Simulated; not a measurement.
Run report: K8Ta8HO24 (charge +1), geometry relaxation (part 1 of 3)

- system: K8Ta8HO24 (defect cell, 41 atoms in the cell, total charge +1)
- method: DFT PBE, scalar-relativistic, plane waves, PAW, no spin polarisation

The structure derives from an entry of the Crystallography Open Database.

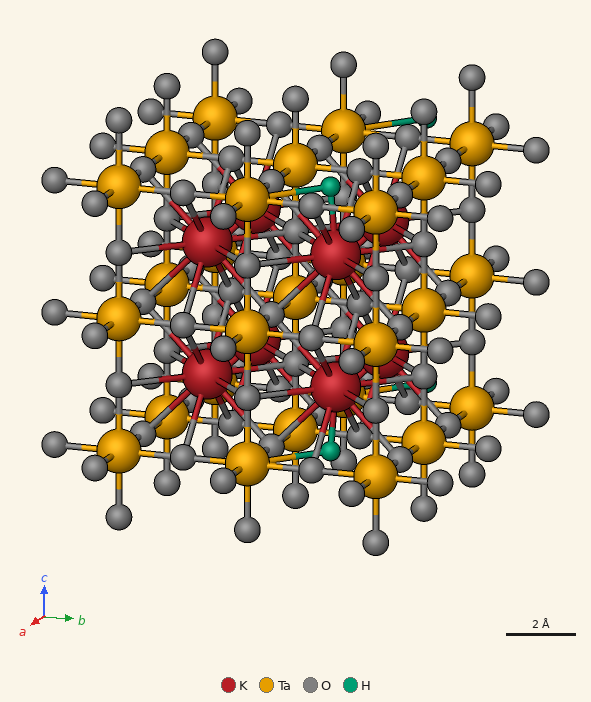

**Figure 1.** The input geometry (ball-and-stick view of the cell of the calculation, seen slightly off an axis; bonded neighbours outside the cell are drawn too).

Input
```yaml
crystal:
  lattice:
    - [0.0, 0.0, -8.0487613474]
    - [0.0, -8.0487613474, 0.0]
    - [-8.0487613474, 0.0, 0.0]
  atoms:
    - { symbol: K, position: [0.25, 0.25, 0.25] }
    - { symbol: K, position: [0.75, 0.25, 0.25] }
    - { symbol: K, position: [0.25, 0.75, 0.25] }
    - { symbol: K, position: [0.75, 0.75, 0.25] }
    - { symbol: K, position: [0.25, 0.25, 0.75] }
    - { symbol: K, position: [0.75, 0.25, 0.75] }
    - { symbol: K, position: [0.25, 0.75, 0.75] }
    - { symbol: K, position: [0.75, 0.75, 0.75] }
    - { symbol: Ta, position: [0.5, 0.0, 0.5] }
    - { symbol: Ta, position: [1.0, 0.0, 0.5] }
    - { symbol: Ta, position: [0.5, 0.5, 0.5] }
    - { symbol: Ta, position: [1.0, 0.5, 0.5] }
    - { symbol: Ta, position: [0.5, 0.0, 1.0] }
    - { symbol: Ta, position: [1.0, 0.0, 1.0] }
    - { symbol: Ta, position: [0.5, 0.5, 1.0] }
    - { symbol: Ta, position: [1.0, 0.5, 1.0] }
    - { symbol: O, position: [0.0, 0.5, 0.25] }
    - { symbol: O, position: [0.5, 0.5, 0.25] }
    - { symbol: O, position: [0.0, 1.0, 0.25] }
    - { symbol: O, position: [0.5, 1.0, 0.25] }
    - { symbol: O, position: [0.0, 0.5, 0.75] }
    - { symbol: O, position: [0.5, 0.5, 0.75] }
    - { symbol: O, position: [0.0, 1.0, 0.75] }
    - { symbol: O, position: [0.5, 1.0, 0.75] }
    - { symbol: O, position: [0.0, 0.25, 0.0] }
    - { symbol: O, position: [0.5, 0.25, 0.0] }
    - { symbol: O, position: [0.0, 0.75, 0.0] }
    - { symbol: O, position: [0.5, 0.75, 0.0] }
    - { symbol: O, position: [0.0, 0.25, 0.5] }
    - { symbol: O, position: [0.5, 0.25, 0.5] }
    - { symbol: O, position: [0.0, 0.75, 0.5] }
    - { symbol: O, position: [0.5, 0.75, 0.5] }
    - { symbol: O, position: [0.25, 0.5, 0.5] }
    - { symbol: O, position: [0.75, 0.5, 0.5] }
    - { symbol: O, position: [0.25, 1.0, 0.5] }
    - { symbol: O, position: [0.75, 1.0, 0.5] }
    - { symbol: O, position: [0.25, 0.5, 1.0] }
    - { symbol: O, position: [0.75, 0.5, 1.0] }
    - { symbol: O, position: [0.25, 1.0, 1.0] }
    - { symbol: O, position: [0.75, 1.0, 1.0] }
    - { symbol: H, position: [0.7604421317, 0.7339408978, 0.0085412208] }
total_charge: 1
basis:
  ecutwfc: 420
  xc_grid: 2
kpoints:
  mp_grid: { grid: [2, 2, 2], shift: [0.5, 0.5, 0.5] }
hamiltonian:
  xc: pbe
scf:
  occupations: { method: gaussian, width: 0.02 }
output:
  forces: true
  stress: false
  eigenvalues: true
  write_density: true
  write_potential: true
  elf: true
  volumetric_format: npy
relax:
  adjacent_minimum: "off"
  f_tol: 0.02
  max_steps: 60
```

Machine: 4 threads of AMD EPYC (Zen 2), 12 GiB of memory available, shared host.

Launched with:
```bash
dft run input.yaml --threads 4 --pin off --max-ram 10240MiB --backend cpu --events-out ev --progress --plain --runs-dir out
```

What the program printed
```
Engine: dft, x86_64-unknown-linux-gnu
Pseudopotentials: kind: paw
Pseudopotential: K, paw, valence charge 9, recommended cutoff 420 eV (normal), K.paw
Pseudopotential: Ta, paw, valence charge 13, recommended cutoff 420 eV (normal), Ta.paw
Pseudopotential: O, paw, valence charge 6, recommended cutoff 420 eV (normal), O.paw
Pseudopotential: H, paw, valence charge 1, recommended cutoff 420 eV (normal), H.paw
Functional definition: PBE
  parameter kappa = 0.804
  parameter beta = 0.06672455060314922
  exchange = pbe_x(kappa = kappa, mu = beta*pi^2/3)
  correlation = pbe_c(beta = beta)
Crystal: 41 atoms, lattice volume = 521.419 Å³
Basis set: ecut = 420 eV, 10131 PW (Γ), exchange–correlation on 108×108×108 points (8 copies of the dense FFT grid, shifted against one another)
Bands: 201, of which v1, the nominal top of the filled ones, is band 160 counted from 1 (159 counted from 0)
Symmetry: 1 space group operations
Space group: P1 (ITA 1), of the structure as read, at distance tolerance 8.0e-5 Å
k-points: 4 of 8 (time reversal used)
Non-local potential: K, projectors of the file, l = 0: 3, l = 1: 2, l = 2: 2
Non-local potential: Ta, projectors of the file, l = 0: 3, l = 1: 2, l = 2: 2, l = 3: 1
Non-local potential: O, projectors of the file, l = 0: 2, l = 1: 2, l = 2: 1
Non-local potential: H, projectors of the file, l = 0: 2, l = 1: 1
PAW form: soft (Blöchl's): semilocal exchange-correlation on the pseudo side does not see the compensation charge
PAW one-centre angular grid: K, 110 points (default); XC on 64 Gauss nodes
PAW one-centre angular grid: Ta, 590 points (default); XC on 64 Gauss nodes
PAW one-centre angular grid: O, 110 points (default); XC on 64 Gauss nodes
PAW one-centre angular grid: H, 110 points (default); XC on 64 Gauss nodes
Initial density: superposition of atomic densities (neutral atoms scaled as one to the charged cell's electrons: chi_scale 0, normalization atom), corrected by the library's trained network
Initial wavefunctions: pseudopotential atomic-orbital guess
Functional: x = pbe(κ = 0.804, μ = 0.2195149727645171), c = pbe(β = 0.06672455060314922)
SCF iter   1: F=—  HF=-105448.388497 eV  |F-HF|=—  |Δ(HF+E_count)|=         —  Δρ=1.06e-2  dr2=8.90e-1  ethr=1.77e-3  ⟨swp⟩=6.0  Hψ=3368  notcnv=0  defer=14
preconditioner: auto → Resta (q_TF=auto, 2.515 Å⁻¹)  ε∞=4.9  [insulator: Δε(μ)=2.072 eV  Ē_g=12.816 eV  σ=0.020 eV  W_gap=1.00  n_scr=146 (ndim 8)  ℏωp=25.2 eV  f_vac=0.015  D(μ)=0.00/eV (n_scr^D=0)  ε∞_Penn≈4.9]
SCF iter   2: F=—  HF=-105448.173511 eV  |F-HF|=—  |Δ(HF+E_count)|=   2.15e-1  Δρ=4.40e-3  dr2=1.66e-1  ethr=2.78e-4  ⟨swp⟩=3.0  Hψ=1220  notcnv=0  defer=136
SCF iter   3: F=—  HF=-105448.128198 eV  |F-HF|=—  |Δ(HF+E_count)|=   4.53e-2  Δρ=2.03e-3  dr2=2.12e-2  ethr=5.20e-5  ⟨swp⟩=3.0  Hψ=1204  notcnv=0  defer=136
SCF iter   4: F=—  HF=-105448.123879 eV  |F-HF|=—  |Δ(HF+E_count)|=   4.32e-3  Δρ=7.83e-4  dr2=3.53e-3  ethr=6.64e-6  ⟨swp⟩=2.0  Hψ=1218  notcnv=0  defer=136
SCF iter   5: F=—  HF=-105448.115869 eV  |F-HF|=—  |Δ(HF+E_count)|=   8.01e-3  Δρ=2.33e-4  dr2=3.96e-4  ethr=1.10e-6  ⟨swp⟩=2.0  Hψ=1152  notcnv=0  defer=136
SCF iter   6: F=—  HF=-105448.115847 eV  |F-HF|=—  |Δ(HF+E_count)|=   2.23e-5  Δρ=1.83e-4  dr2=1.67e-4  ethr=1.24e-7  ⟨swp⟩=2.0  Hψ=1144  notcnv=0  defer=136
SCF iter   7: F=-105448.115826 eV  HF=-105448.115826 eV  |F-HF|=1.53e-7  |Δ(HF+E_count)|=   2.06e-5  Δρ=3.60e-5  dr2=7.62e-6  ethr=3.12e-9  ⟨swp⟩=17.0  Hψ=7350  notcnv=0
SCF 1 converged in 7 iterations: F = -105448.115826 eV  dr2 = 7.62e-6
  greatest PAW one-centre occupation: 0.999 electrons in one spin orbital (limit 2), on the Ta atom at site 8 (counted from 0), in its partial waves of l = 0
relax step   1: F+E_penalty+E_count = -105448.11582633 eV  Δ(F+E_penalty+E_count) = +0.000e0 eV  max|allowed force component| = 1.916e0 eV/Å  Δτ_max = 0.0000 Å  (7 SCF iters, dr2 threshold 1.00e-5 eV, accepted)
Initial density: handed on by an earlier stage of this run
Initial wavefunctions: those handed on with the density
iter 1 solved again at ethr=2.87e-4 eV; its pass at ethr=3.10e-3 eV (dr2=9.19e-1 eV) is discarded
SCF iter   1: F=—  HF=-105449.326090 eV  |F-HF|=—  |Δ(HF+E_count)|=         —  Δρ=9.89e-3  dr2=9.03e-1  ethr=2.87e-4  ⟨swp⟩=1.0  Hψ=2716  notcnv=0  defer=136
preconditioner: auto → Resta (q_TF=auto, 2.515 Å⁻¹)  ε∞=4.8  [insulator: Δε(μ)=2.761 eV  Ē_g=12.871 eV  σ=0.020 eV  W_gap=1.00  n_scr=146 (ndim 8)  ℏωp=25.2 eV  f_vac=0.015  D(μ)=0.00/eV (n_scr^D=0)  ε∞_Penn≈4.8]
SCF iter   2: F=—  HF=-105449.112126 eV  |F-HF|=—  |Δ(HF+E_count)|=   2.14e-1  Δρ=4.27e-3  dr2=1.68e-1  ethr=2.82e-4  ⟨swp⟩=2.0  Hψ=1080  notcnv=0  defer=136
SCF iter   3: F=—  HF=-105449.068940 eV  |F-HF|=—  |Δ(HF+E_count)|=   4.32e-2  Δρ=2.53e-3  dr2=3.81e-2  ethr=5.26e-5  ⟨swp⟩=3.0  Hψ=1344  notcnv=0  defer=136
SCF iter   4: F=—  HF=-105449.054526 eV  |F-HF|=—  |Δ(HF+E_count)|=   1.44e-2  Δρ=8.44e-4  dr2=3.79e-3  ethr=1.19e-5  ⟨swp⟩=2.0  Hψ=1108  notcnv=0  defer=136
SCF iter   5: F=—  HF=-105449.053917 eV  |F-HF|=—  |Δ(HF+E_count)|=   6.09e-4  Δρ=3.75e-4  dr2=7.10e-4  ethr=1.18e-6  ⟨swp⟩=2.0  Hψ=1184  notcnv=0  defer=136
SCF iter   6: F=—  HF=-105449.053849 eV  |F-HF|=—  |Δ(HF+E_count)|=   6.82e-5  Δρ=1.78e-4  dr2=1.44e-4  ethr=2.22e-7  ⟨swp⟩=2.0  Hψ=1148  notcnv=0  defer=136
SCF iter   7: F=-105449.053854 eV  HF=-105449.053857 eV  |F-HF|=2.97e-6  |Δ(HF+E_count)|=   7.56e-6  Δρ=5.78e-5  dr2=1.64e-5  ethr=3.13e-8  ⟨swp⟩=16.5  Hψ=7071  notcnv=0
SCF 2 converged in 7 iterations: F = -105449.053854 eV  dr2 = 1.64e-5
relax step   2: F+E_penalty+E_count = -105449.05385365 eV  Δ(F+E_penalty+E_count) = -9.380e-1 eV  max|allowed force component| = 1.576e0 eV/Å  Δτ_max = 0.1949 Å  (7 SCF iters, dr2 threshold 1.00e-4 eV, accepted)
[... from here on the SCF iterations and repeated set-up lines of each step are left out, up to the last step ...]
SCF 3 converged in 6 iterations: F = -105449.727371 eV  dr2 = 1.17e-5
relax step   3: F+E_penalty+E_count = -105449.72737089 eV  Δ(F+E_penalty+E_count) = -6.735e-1 eV  max|allowed force component| = 2.627e0 eV/Å  Δτ_max = 0.1951 Å  (6 SCF iters, dr2 threshold 1.00e-4 eV, accepted)
SCF 4 converged in 6 iterations: F = -105450.571202 eV  dr2 = 6.20e-6
relax step   4: F+E_penalty+E_count = -105450.57120239 eV  Δ(F+E_penalty+E_count) = -8.438e-1 eV  max|allowed force component| = 2.927e0 eV/Å  Δτ_max = 0.1926 Å  (6 SCF iters, dr2 threshold 1.00e-4 eV, accepted)
SCF 5 converged in 6 iterations: F = -105451.059266 eV  dr2 = 1.94e-5
relax step   5: F+E_penalty+E_count = -105451.05926626 eV  Δ(F+E_penalty+E_count) = -4.881e-1 eV  max|allowed force component| = 3.121e0 eV/Å  Δτ_max = 0.1965 Å  (6 SCF iters, dr2 threshold 1.00e-4 eV, accepted)
SCF 6 converged in 7 iterations: F = -105451.327126 eV  dr2 = 3.84e-6
relax step   6: F+E_penalty+E_count = -105451.32712567 eV  Δ(F+E_penalty+E_count) = -2.679e-1 eV  max|allowed force component| = 1.476e0 eV/Å  Δτ_max = 0.2000 Å  (7 SCF iters, dr2 threshold 1.00e-4 eV, accepted)
SCF 7 converged in 6 iterations: F = -105451.396177 eV  dr2 = 2.99e-6
relax step   7: F+E_penalty+E_count = -105451.39617662 eV  Δ(F+E_penalty+E_count) = -6.905e-2 eV  max|allowed force component| = 7.362e-1 eV/Å  Δτ_max = 0.0680 Å  (6 SCF iters, dr2 threshold 1.00e-4 eV, accepted)
SCF 8 converged in 5 iterations: F = -105451.452744 eV  dr2 = 3.82e-5
relax step   8: F+E_penalty+E_count = -105451.45274415 eV  Δ(F+E_penalty+E_count) = -5.657e-2 eV  max|allowed force component| = 3.855e-1 eV/Å  Δτ_max = 0.2000 Å  (5 SCF iters, dr2 threshold 1.00e-4 eV, accepted)
SCF 9 converged in 5 iterations: F = -105451.479523 eV  dr2 = 2.33e-5
relax step   9: F+E_penalty+E_count = -105451.47952328 eV  Δ(F+E_penalty+E_count) = -2.678e-2 eV  max|allowed force component| = 1.324e-1 eV/Å  Δτ_max = 0.0409 Å  (5 SCF iters, dr2 threshold 3.70e-5 eV, accepted)
SCF 10 converged in 6 iterations: F = -105451.484748 eV  dr2 = 8.76e-7
relax step  10: F+E_penalty+E_count = -105451.48474818 eV  Δ(F+E_penalty+E_count) = -5.225e-3 eV  max|allowed force component| = 4.113e-2 eV/Å  Δτ_max = 0.0158 Å  (6 SCF iters, dr2 threshold 2.07e-6 eV, accepted)
SCF 11 converged in 6 iterations: F = -105451.485040 eV  dr2 = 9.17e-8
relax step  11: F+E_penalty+E_count = -105451.48504018 eV  Δ(F+E_penalty+E_count) = -2.920e-4 eV  max|allowed force component| = 1.086e-2 eV/Å  Δτ_max = 0.0030 Å  (6 SCF iters, accepted)
SCF 12 converged in 7 iterations: F = -105451.485241 eV  dr2 = 7.51e-8
relax step  12: F+E_penalty+E_count = -105451.48524098 eV  Δ(F+E_penalty+E_count) = -2.008e-4 eV  max|allowed force component| = 1.096e-2 eV/Å  Δτ_max = 0.0211 Å  (7 SCF iters, accepted)
SCF 13 converged in 6 iterations: F = -105451.485329 eV  dr2 = 3.63e-8
relax step  13: F+E_penalty+E_count = -105451.48532940 eV  Δ(F+E_penalty+E_count) = -8.842e-5 eV  max|allowed force component| = 1.194e-2 eV/Å  Δτ_max = 0.0051 Å  (6 SCF iters, accepted)
SCF 14 converged in 5 iterations: F = -105451.485342 eV  dr2 = 2.46e-8
relax step  14: F+E_penalty+E_count = -105451.48534223 eV  Δ(F+E_penalty+E_count) = -1.283e-5 eV  max|allowed force component| = 1.488e-2 eV/Å  Δτ_max = 0.0009 Å  (5 SCF iters, accepted)
SCF 15 converged in 4 iterations: F = -105451.485366 eV  dr2 = 8.59e-8
relax step  15: F+E_penalty+E_count = -105451.48536584 eV  Δ(F+E_penalty+E_count) = -2.361e-5 eV  max|allowed force component| = 6.706e-3 eV/Å  Δτ_max = 0.0017 Å  (4 SCF iters, accepted)
SCF 16 converged in 4 iterations: F = -105451.485374 eV  dr2 = 3.31e-8
relax step  16: F+E_penalty+E_count = -105451.48537424 eV  Δ(F+E_penalty+E_count) = -8.403e-6 eV  max|allowed force component| = 5.483e-3 eV/Å  Δτ_max = 0.0003 Å  (4 SCF iters, accepted)
SCF 17 converged in 4 iterations: F = -105451.485392 eV  dr2 = 8.32e-8
relax step  17: F+E_penalty+E_count = -105451.48539181 eV  Δ(F+E_penalty+E_count) = -1.757e-5 eV  max|allowed force component| = 6.461e-3 eV/Å  Δτ_max = 0.0008 Å  (4 SCF iters, accepted)
SCF 18 converged in 5 iterations: F = -105451.485442 eV  dr2 = 7.36e-8
relax step  18: F+E_penalty+E_count = -105451.48544236 eV  Δ(F+E_penalty+E_count) = -5.055e-5 eV  max|allowed force component| = 9.931e-3 eV/Å  Δτ_max = 0.0029 Å  (5 SCF iters, accepted)
SCF 19 converged in 6 iterations: F = -105451.485499 eV  dr2 = 4.91e-8
relax step  19: F+E_penalty+E_count = -105451.48549909 eV  Δ(F+E_penalty+E_count) = -5.673e-5 eV  max|allowed force component| = 1.062e-2 eV/Å  Δτ_max = 0.0041 Å  (6 SCF iters, accepted)
SCF iter   1: F=—  HF=-105451.490297 eV  |F-HF|=—  |Δ(HF+E_count)|=         —  Δρ=3.20e-4  dr2=4.87e-4  ethr=1.28e-6  ⟨swp⟩=2.0  Hψ=1576  notcnv=0  defer=140
preconditioner: auto → Resta (q_TF=auto, 2.515 Å⁻¹)  ε∞=4.7  [insulator: Δε(μ)=3.024 eV  Ē_g=13.021 eV  σ=0.020 eV  W_gap=1.00  n_scr=146 (ndim 8)  ℏωp=25.2 eV  f_vac=0.015  D(μ)=0.00/eV (n_scr^D=0)  ε∞_Penn≈4.7]
SCF iter   2: F=—  HF=-105451.490177 eV  |F-HF|=—  |Δ(HF+E_count)|=   1.19e-4  Δρ=1.59e-4  dr2=1.14e-4  ethr=1.52e-7  ⟨swp⟩=2.0  Hψ=1184  notcnv=0  defer=140
SCF iter   3: F=—  HF=-105451.490142 eV  |F-HF|=—  |Δ(HF+E_count)|=   3.47e-5  Δρ=5.95e-5  dr2=1.60e-5  ethr=3.58e-8  ⟨swp⟩=2.0  Hψ=1264  notcnv=0  defer=140
SCF iter   4: F=—  HF=-105451.485556 eV  |F-HF|=—  |Δ(HF+E_count)|=   4.59e-3  Δρ=2.77e-5  dr2=1.79e-6  ethr=5.01e-9  ⟨swp⟩=3.0  Hψ=1308  notcnv=0  defer=140
SCF iter   5: F=—  HF=-105451.485557 eV  |F-HF|=—  |Δ(HF+E_count)|=   5.52e-7  Δρ=1.36e-5  dr2=7.20e-7  ethr=5.58e-10  ⟨swp⟩=3.0  Hψ=1143  notcnv=0  defer=140
SCF iter   6: F=-105451.485557 eV  HF=-105451.485557 eV  |F-HF|=1.18e-8  |Δ(HF+E_count)|=   8.06e-8  Δρ=3.23e-6  dr2=4.40e-8  ethr=3.13e-11  ⟨swp⟩=12.8  Hψ=5961  notcnv=0
SCF 20 converged in 6 iterations: F = -105451.485557 eV  dr2 = 4.40e-8
relax step  20: F+E_penalty+E_count = -105451.48555668 eV  Δ(F+E_penalty+E_count) = -5.759e-5 eV  max|allowed force component| = 7.849e-3 eV/Å  Δτ_max = 0.0039 Å  (6 SCF iters, accepted)
```

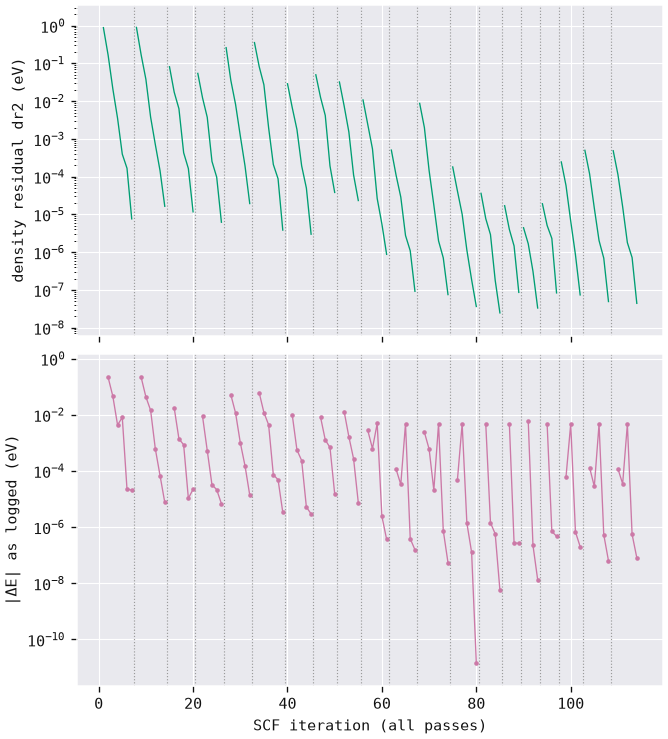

**Figure 2.** Convergence of the self-consistent field: density residual dr2 and size of the energy change against the SCF iteration. The dotted lines part the SCF passes of the relaxation: geometry steps, rejected trials and re-solves on a re-selected basis. The 20 passes take 4 to 7 iterations each, 114 in all.

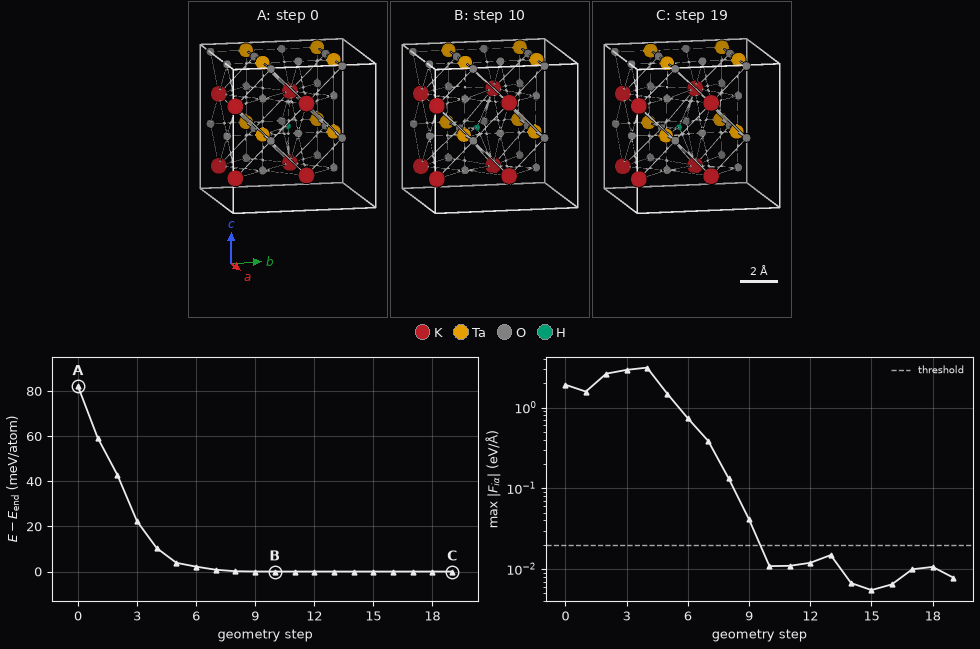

**Figure 3.** Frames of the relaxation (ball-and-stick view of the cell of the calculation (origin shifted), seen slightly off an axis) above the curves, on which the letters mark them (the first geometry is step 0 here and step 1 in the log).
